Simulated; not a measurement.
# BH₄− (singlet): PBE, r2SCAN, PBE0, B3LYP, BHLYP over a scan of the distance B1–H5, aug-cc-pVTZ, part 2 of 3

Gaussian basis; aug-cc-pVTZ, all electrons in the functionals. The steps go on from the part before.

### 12 r2SCAN, 2.260 Å

File in.yaml:

```yaml
crystal:
  periodic: [false, false, false]
  atoms:
    - {symbol: B, position_ang: [-0.040082, 0.040209, 0.039767]}
    - {symbol: H, position_ang: [0.674284, 0.756411, 0.755664]}
    - {symbol: H, position_ang: [-0.759365, -0.671890, 0.754833]}
    - {symbol: H, position_ang: [-0.751765, 0.754976, -0.680224]}
    - {symbol: H, position_ang: [1.266757, -1.270770, -1.256808]}
basis:
  gaussian: {orbitals: aug-cc-pVTZ}
total_charge: -1
hamiltonian: {xc: {name: r2SCAN}}
output: {forces: true}
```

Run with:

```bash
$ dft run in.yaml --threads 2 --pin off --events-out ev --progress --plain --max-ram 16896MiB --backend cuda --devices 0, --max-vram 18GiB
```

Output, cut to the lines that bear on the results:

```text
Functional definition: r2SCAN
  name "r2SCAN"
  cite "Furness, Kaplan, Ning, Perdew & Sun, J. Phys. Chem. Lett. 11, 8208 (2020) doi:10.1021/acs.jpclett.0c02405"
  cite "Furness, Kaplan, Ning, Perdew & Sun, J. Phys. Chem. Lett. 11, 9248 (2020) doi:10.1021/acs.jpclett.0c03077"
  parent r2scan
[...]
491 factors; their error is unknown
[...]
Atom 1 at     0.674284     0.756411     0.755664 Å, force     0.253931    -0.546195    -0.541740 eV/Å
Atom 2 at    -0.759365    -0.671890     0.754833 Å, force     0.545558    -0.255657    -0.541571 eV/Å
Atom 3 at    -0.751765     0.754976    -0.680224 Å, force     0.544026    -0.545918    -0.249618 eV/Å
Atom 4 at     1.266757    -1.270770    -1.256808 Å, force    -1.052766     1.056101     1.044508 eV/Å
Dipole moment:    -0.488538     0.490085     0.484701 e Å
```

It took 1.6 s on 1 × H100 (card shared with other runs) with 2 threads of AMD EPYC 7R13, shared host; peak host memory 0.8 GiB.

From 1.239 Å: +210.0 kJ/mol.

### 13 r2SCAN, 3.371 Å

File in.yaml:

```yaml
crystal:
  periodic: [false, false, false]
  atoms:
    - {symbol: B, position_ang: [-0.083708, 0.083973, 0.083051]}
    - {symbol: H, position_ang: [0.630658, 0.800175, 0.798948]}
    - {symbol: H, position_ang: [-0.802991, -0.628126, 0.798117]}
    - {symbol: H, position_ang: [-0.795392, 0.798740, -0.636940]}
    - {symbol: H, position_ang: [1.865564, -1.871473, -1.850912]}
basis:
  gaussian: {orbitals: aug-cc-pVTZ}
total_charge: -1
magnetization: {spin_polarized: true, initial_magnetization: 0}
hamiltonian: {xc: {name: r2SCAN}}
```

Same command.

Output, cut to the lines that bear on the results:

```text
Functional definition: r2SCAN
  name "r2SCAN"
  cite "Furness, Kaplan, Ning, Perdew & Sun, J. Phys. Chem. Lett. 11, 8208 (2020) doi:10.1021/acs.jpclett.0c02405"
  cite "Furness, Kaplan, Ning, Perdew & Sun, J. Phys. Chem. Lett. 11, 9248 (2020) doi:10.1021/acs.jpclett.0c03077"
  parent r2scan
[...]
491 factors; their error is unknown
[...]
mean field -737.93143455 eV, -27.1184800319 hartree, gradient 1.9e-5 eV, S^2 0.402399; 1 other end points of the search recorded, 0 dependent functions left out
reference -737.93149631 eV, -27.1184823016 hartree; 5, 5 occupied and 133, 133 virtual orbitals, 491 factors
Total energy: -737.93149631 eV, -27.1184823016 hartree
```

Run time: 2.6 s. Hardware: 1 × H100 (card shared with other runs) with 2 threads of AMD EPYC 7R13, shared host; peak host memory 0.81 GiB.

From the report: ⟨S²⟩ of the determinant 0.402 (pure singlet: 0.00).

From 1.239 Å: +316.1 kJ/mol.

### 14 PBE0, 1.091 Å

File in.yaml:

```yaml
crystal:
  periodic: [false, false, false]
  atoms:
    - {symbol: B, position_ang: [0.005822, -0.005840, -0.005776]}
    - {symbol: H, position_ang: [0.720188, 0.710361, 0.710121]}
    - {symbol: H, position_ang: [-0.713461, -0.717940, 0.709290]}
    - {symbol: H, position_ang: [-0.705862, 0.708927, -0.725766]}
    - {symbol: H, position_ang: [0.636690, -0.638706, -0.631690]}
basis:
  gaussian: {orbitals: aug-cc-pVTZ}
total_charge: -1
hamiltonian: {xc: {name: PBE0}}
output: {forces: true, orbitals: {seedname: orbitals}}
```

Same command.

Output, cut to the lines that bear on the results:

```text
Functional definition: PBE0
  name "PBE0"
  cite "Adamo & Barone, J. Chem. Phys. 110, 6158 (1999) doi:10.1063/1.478522"
  cite "Perdew, Burke & Ernzerhof, Phys. Rev. Lett. 77, 3865 (1996) doi:10.1103/PhysRevLett.77.3865"
  parent pbe
[...]
491 factors; their error is unknown
[...]
mean field -740.36193989 eV, -27.2077994557 hartree, gradient 8.1e-6 eV, S^2 0.000000; 0 other end points of the search recorded, 0 dependent functions left out
[...]
Atom 1 at     0.720188     0.710361     0.710121 Å, force    -0.037381     0.064342     0.063777 eV/Å
Atom 2 at    -0.713461    -0.717940     0.709290 Å, force    -0.064224     0.037597     0.063746 eV/Å
Atom 3 at    -0.705862     0.708927    -0.725766 Å, force    -0.064096     0.064315     0.036877 eV/Å
Atom 4 at     0.636690    -0.638706    -0.631690 Å, force     2.265990    -2.273168    -2.248195 eV/Å
Dipole moment:     0.044368    -0.044507    -0.044019 e Å
```

Run time: 1.5 s. Hardware: 1 × H100 (card shared with other runs) with 2 threads of AMD EPYC 7R13, shared host; peak host memory 0.81 GiB.

### 15 PBE0, 1.239 Å

File in.yaml:

```yaml
crystal:
  periodic: [false, false, false]
  atoms:
    - {symbol: B, position_ang: [0.000000, 0.000000, 0.000000]}
    - {symbol: H, position_ang: [0.714366, 0.716202, 0.715897]}
    - {symbol: H, position_ang: [-0.719283, -0.712099, 0.715066]}
    - {symbol: H, position_ang: [-0.711684, 0.714767, -0.719991]}
    - {symbol: H, position_ang: [0.716601, -0.718870, -0.710973]}
basis:
  gaussian: {orbitals: aug-cc-pVTZ}
total_charge: -1
hamiltonian: {xc: {name: PBE0}}
output: {orbitals: {seedname: orbitals}}
```

Launched as before.

Output, cut to the lines that bear on the results:

```text
Functional definition: PBE0
  name "PBE0"
  cite "Adamo & Barone, J. Chem. Phys. 110, 6158 (1999) doi:10.1063/1.478522"
  cite "Perdew, Burke & Ernzerhof, Phys. Rev. Lett. 77, 3865 (1996) doi:10.1103/PhysRevLett.77.3865"
  parent pbe
[...]
491 factors; their error is unknown
[...]
mean field -740.61492163 eV, -27.2170963632 hartree, gradient 1.0e-5 eV, S^2 0.000000; 0 other end points of the search recorded, 0 dependent functions left out
reference -740.61497313 eV, -27.2170982556 hartree; 5, 5 occupied and 133, 133 virtual orbitals, 491 factors
Total energy: -740.61497313 eV, -27.2170982556 hartree
```

Run time: 1.2 s. Hardware: 1 × H100 (card shared with other runs) with 2 threads of AMD EPYC 7R13, shared host; peak host memory 0.8 GiB.

### 16 PBE0, 1.350 Å

File in.yaml:

```yaml
crystal:
  periodic: [false, false, false]
  atoms:
    - {symbol: B, position_ang: [-0.004348, 0.004362, 0.004314]}
    - {symbol: H, position_ang: [0.710018, 0.720564, 0.720211]}
    - {symbol: H, position_ang: [-0.723632, -0.707736, 0.719381]}
    - {symbol: H, position_ang: [-0.716031, 0.719129, -0.715678]}
    - {symbol: H, position_ang: [0.776286, -0.778745, -0.770188]}
basis:
  gaussian: {orbitals: aug-cc-pVTZ}
total_charge: -1
hamiltonian: {xc: {name: PBE0}}
output: {forces: true, orbitals: {seedname: orbitals}}
```

Same command.

Output, cut to the lines that bear on the results:

```text
Functional definition: PBE0
  name "PBE0"
  cite "Adamo & Barone, J. Chem. Phys. 110, 6158 (1999) doi:10.1063/1.478522"
  cite "Perdew, Burke & Ernzerhof, Phys. Rev. Lett. 77, 3865 (1996) doi:10.1103/PhysRevLett.77.3865"
  parent pbe
[...]
491 factors; their error is unknown
[...]
mean field -740.52386776 eV, -27.2137501951 hartree, gradient 4.2e-5 eV, S^2 0.000000; 0 other end points of the search recorded, 0 dependent functions left out
[...]
Atom 1 at     0.710018     0.720564     0.720211 Å, force     0.015912    -0.070440    -0.069957 eV/Å
Atom 2 at    -0.723632    -0.707736     0.719381 Å, force     0.070421    -0.016135    -0.069925 eV/Å
Atom 3 at    -0.716031     0.719129    -0.715678 Å, force     0.070140    -0.070394    -0.015353 eV/Å
Atom 4 at     0.776286    -0.778745    -0.770188 Å, force    -0.855948     0.858660     0.849223 eV/Å
Dipole moment:    -0.039819     0.039946     0.039508 e Å
```

Wall time 1.3 s (1 × H100 (card shared with other runs) with 2 threads of AMD EPYC 7R13, shared host); peak host memory 0.82 GiB.

From 1.239 Å: +8.8 kJ/mol.

### 17 PBE0, 1.681 Å

File in.yaml:

```yaml
crystal:
  periodic: [false, false, false]
  atoms:
    - {symbol: B, position_ang: [-0.017346, 0.017401, 0.017210]}
    - {symbol: H, position_ang: [0.697020, 0.733603, 0.733107]}
    - {symbol: H, position_ang: [-0.736629, -0.694698, 0.732276]}
    - {symbol: H, position_ang: [-0.729029, 0.732168, -0.702781]}
    - {symbol: H, position_ang: [0.954688, -0.957712, -0.947189]}
basis:
  gaussian: {orbitals: aug-cc-pVTZ}
total_charge: -1
hamiltonian: {xc: {name: PBE0}}
output: {forces: true, orbitals: {seedname: orbitals}}
```

Same command.

Output, cut to the lines that bear on the results:

```text
Functional definition: PBE0
  name "PBE0"
  cite "Adamo & Barone, J. Chem. Phys. 110, 6158 (1999) doi:10.1063/1.478522"
  cite "Perdew, Burke & Ernzerhof, Phys. Rev. Lett. 77, 3865 (1996) doi:10.1103/PhysRevLett.77.3865"
  parent pbe
[...]
491 factors; their error is unknown
[...]
mean field -739.75436715 eV, -27.1854715691 hartree, gradient 5.4e-6 eV, S^2 0.000000; 0 other end points of the search recorded, 0 dependent functions left out
[...]
Atom 1 at     0.697020     0.733603     0.733107 Å, force     0.100568    -0.263854    -0.261815 eV/Å
Atom 2 at    -0.736629    -0.694698     0.732276 Å, force     0.263629    -0.101402    -0.261721 eV/Å
Atom 3 at    -0.729029     0.732168    -0.702781 Å, force     0.262771    -0.263697    -0.098499 eV/Å
Atom 4 at     0.954688    -0.957712    -0.947189 Å, force    -1.540692     1.545572     1.528586 eV/Å
Dipole moment:    -0.186498     0.187089     0.185033 e Å
```

It took 2.8 s on 1 × H100 (card shared with other runs) with 2 threads of AMD EPYC 7R13, shared host; peak host memory 0.81 GiB.

From 1.239 Å: +83.0 kJ/mol.

### 18 PBE0, 2.260 Å

File in.yaml:

```yaml
crystal:
  periodic: [false, false, false]
  atoms:
    - {symbol: B, position_ang: [-0.040082, 0.040209, 0.039767]}
    - {symbol: H, position_ang: [0.674284, 0.756411, 0.755664]}
    - {symbol: H, position_ang: [-0.759365, -0.671890, 0.754833]}
    - {symbol: H, position_ang: [-0.751765, 0.754976, -0.680224]}
    - {symbol: H, position_ang: [1.266757, -1.270770, -1.256808]}
basis:
  gaussian: {orbitals: aug-cc-pVTZ}
total_charge: -1
hamiltonian: {xc: {name: PBE0}}
output: {forces: true, orbitals: {seedname: orbitals}}
```

The command is unchanged.

Output, cut to the lines that bear on the results:

```text
Functional definition: PBE0
  name "PBE0"
  cite "Adamo & Barone, J. Chem. Phys. 110, 6158 (1999) doi:10.1063/1.478522"
  cite "Perdew, Burke & Ernzerhof, Phys. Rev. Lett. 77, 3865 (1996) doi:10.1103/PhysRevLett.77.3865"
  parent pbe
[...]
491 factors; their error is unknown
[...]
mean field -738.40210974 eV, -27.1357770262 hartree, gradient 4.2e-5 eV, S^2 0.000000; 0 other end points of the search recorded, 0 dependent functions left out
[...]
Atom 1 at     0.674284     0.756411     0.755664 Å, force     0.254210    -0.540454    -0.536019 eV/Å
Atom 2 at    -0.759365    -0.671890     0.754833 Å, force     0.539811    -0.255917    -0.535854 eV/Å
Atom 3 at    -0.751765     0.754976    -0.680224 Å, force     0.538307    -0.540178    -0.249972 eV/Å
Atom 4 at     1.266757    -1.270770    -1.256808 Å, force    -1.081288     1.084713     1.072791 eV/Å
Dipole moment:    -0.497912     0.499489     0.494005 e Å
```

Run time: 2.1 s. Hardware: 1 × H100 (card shared with other runs) with 2 threads of AMD EPYC 7R13, shared host; peak host memory 0.81 GiB.

From 1.239 Å: +213.5 kJ/mol.

### 19 PBE0, 3.371 Å

File in.yaml:

```yaml
crystal:
  periodic: [false, false, false]
  atoms:
    - {symbol: B, position_ang: [-0.083708, 0.083973, 0.083051]}
    - {symbol: H, position_ang: [0.630658, 0.800175, 0.798948]}
    - {symbol: H, position_ang: [-0.802991, -0.628126, 0.798117]}
    - {symbol: H, position_ang: [-0.795392, 0.798740, -0.636940]}
    - {symbol: H, position_ang: [1.865564, -1.871473, -1.850912]}
basis:
  gaussian: {orbitals: aug-cc-pVTZ}
total_charge: -1
magnetization: {spin_polarized: true, initial_magnetization: 0}
hamiltonian: {xc: {name: PBE0}}
output: {orbitals: {seedname: orbitals}}
```

Same command.

Output, cut to the lines that bear on the results:

```text
Functional definition: PBE0
  name "PBE0"
  cite "Adamo & Barone, J. Chem. Phys. 110, 6158 (1999) doi:10.1063/1.478522"
  cite "Perdew, Burke & Ernzerhof, Phys. Rev. Lett. 77, 3865 (1996) doi:10.1103/PhysRevLett.77.3865"
  parent pbe
[...]
491 factors; their error is unknown
[...]
mean field -737.18426596 eV, -27.0910220927 hartree, gradient 2.3e-5 eV, S^2 0.286711; 4 other end points of the search recorded, 0 dependent functions left out
reference -737.18432228 eV, -27.0910241624 hartree; 5, 5 occupied and 133, 133 virtual orbitals, 491 factors
Total energy: -737.18432228 eV, -27.0910241624 hartree
```

Wall time 2.2 s (1 × H100 (card shared with other runs) with 2 threads of AMD EPYC 7R13, shared host); peak host memory 0.82 GiB.

From the report: ⟨S²⟩ of the determinant 0.287 (pure singlet: 0.00).

From 1.239 Å: +331.0 kJ/mol.

Orbitals, density, ELF and potential are computed afterwards from the orbital file.

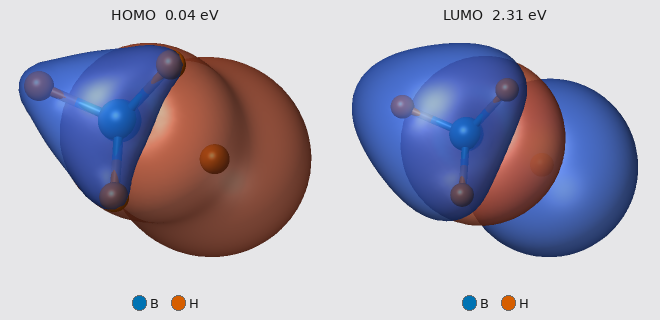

PBE0/aug-cc-pVTZ orbitals (alpha spin) near the gap, drawn at the value that encloses 70 % of each; the two colours are the two signs.

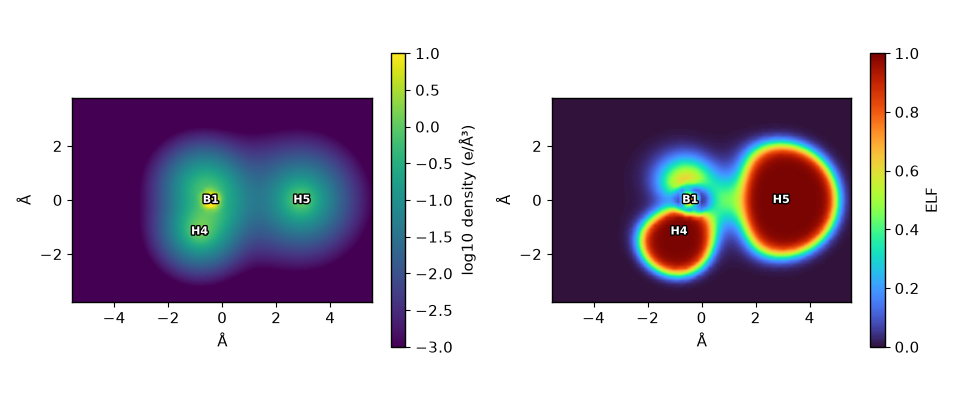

Density (left) and ELF (right) in a plane through or near 3 of the atoms.

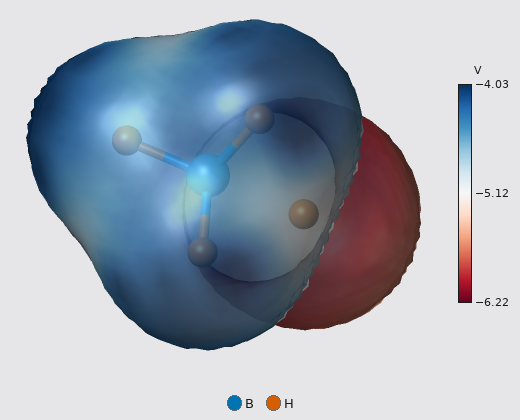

Electrostatic potential on the surface of density 0.002 e/bohr³; red is low, blue high. It runs from -6.22 to -4.03 V.

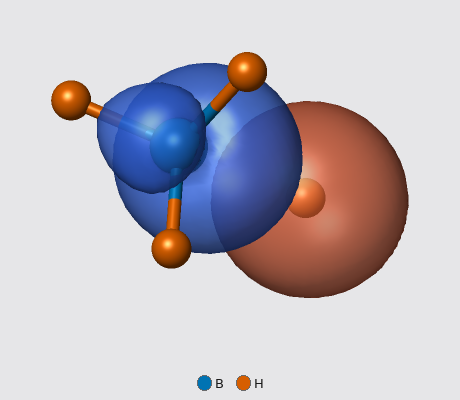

Spin density at ±0.02 e/Å³ (alpha excess blue, beta excess red).

### 20 B3LYP, 1.091 Å

File in.yaml:

```yaml
crystal:
  periodic: [false, false, false]
  atoms:
    - {symbol: B, position_ang: [0.005822, -0.005840, -0.005776]}
    - {symbol: H, position_ang: [0.720188, 0.710361, 0.710121]}
    - {symbol: H, position_ang: [-0.713461, -0.717940, 0.709290]}
    - {symbol: H, position_ang: [-0.705862, 0.708927, -0.725766]}
    - {symbol: H, position_ang: [0.636690, -0.638706, -0.631690]}
basis:
  gaussian: {orbitals: aug-cc-pVTZ}
total_charge: -1
hamiltonian: {xc: {name: B3LYP}}
```

Same command.

Output, cut to the lines that bear on the results:

```text
Functional definition: B3LYP
  name "B3LYP"
  cite "Stephens, Devlin, Chabalowski & Frisch, J. Phys. Chem. 98, 11623 (1994) doi:10.1021/j100096a001"
  cite "Becke, Phys. Rev. A 38, 3098 (1988) doi:10.1103/PhysRevA.38.3098"
  cite "Lee, Yang & Parr, Phys. Rev. B 37, 785 (1988) doi:10.1103/PhysRevB.37.785"
  cite "Vosko, Wilk & Nusair, Can. J. Phys. 58, 1200 (1980) doi:10.1139/p80-159"
[...]
491 factors; their error is unknown
[...]
mean field -742.05768976 eV, -27.2701171138 hartree, gradient 6.3e-5 eV, S^2 0.000000; 0 other end points of the search recorded, 0 dependent functions left out
reference -742.05793997 eV, -27.2701263091 hartree; 5, 5 occupied and 133, 133 virtual orbitals, 491 factors
Total energy: -742.05793997 eV, -27.2701263091 hartree
```

It took 1.9 s on 1 × H100 (card shared with other runs) with 2 threads of AMD EPYC 7R13, shared host; peak host memory 0.79 GiB.

### 21 B3LYP, 1.239 Å

File in.yaml:

```yaml
crystal:
  periodic: [false, false, false]
  atoms:
    - {symbol: B, position_ang: [0.000000, 0.000000, 0.000000]}
    - {symbol: H, position_ang: [0.714366, 0.716202, 0.715897]}
    - {symbol: H, position_ang: [-0.719283, -0.712099, 0.715066]}
    - {symbol: H, position_ang: [-0.711684, 0.714767, -0.719991]}
    - {symbol: H, position_ang: [0.716601, -0.718870, -0.710973]}
basis:
  gaussian: {orbitals: aug-cc-pVTZ}
total_charge: -1
hamiltonian: {xc: {name: B3LYP}}
```

The command is unchanged.

Output, cut to the lines that bear on the results:

```text
Functional definition: B3LYP
  name "B3LYP"
  cite "Stephens, Devlin, Chabalowski & Frisch, J. Phys. Chem. 98, 11623 (1994) doi:10.1021/j100096a001"
  cite "Becke, Phys. Rev. A 38, 3098 (1988) doi:10.1103/PhysRevA.38.3098"
  cite "Lee, Yang & Parr, Phys. Rev. B 37, 785 (1988) doi:10.1103/PhysRevB.37.785"
  cite "Vosko, Wilk & Nusair, Can. J. Phys. 58, 1200 (1980) doi:10.1139/p80-159"
[...]
491 factors; their error is unknown
[...]
mean field -742.29627934 eV, -27.2788851194 hartree, gradient 6.8e-5 eV, S^2 0.000000; 0 other end points of the search recorded, 0 dependent functions left out
reference -742.29652978 eV, -27.2788943226 hartree; 5, 5 occupied and 133, 133 virtual orbitals, 491 factors
Total energy: -742.29652978 eV, -27.2788943226 hartree
```

Run time: 1.2 s. Hardware: 1 × H100 (card shared with other runs) with 2 threads of AMD EPYC 7R13, shared host; peak host memory 0.79 GiB.

[end of part 2 of 3]
